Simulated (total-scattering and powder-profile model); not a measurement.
# In₅AgSe₈ on a powder diffractometer, simulated

In₅AgSe₈, tetragonal, space group P4̄2m (No. 111), a = 5.793 Å and c = 11.622 Å. The scan is simulated, not measured: kinematic lines for Cu Kα₁ radiation, an instrument's peak width, crystallites of 25 nm and a microstrain of 0.02 %, a background and counting noise; each point is the mean of two steps.

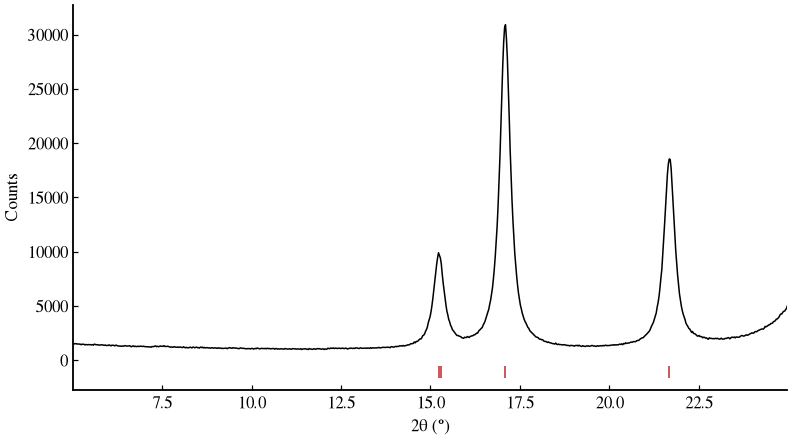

The ticks mark the lines that reach 0.4 % of the strongest; all three that reach 3 % of the strongest form maxima of their own. The highest peak, at 17.09°, is (101) with d = 5.185 Å.
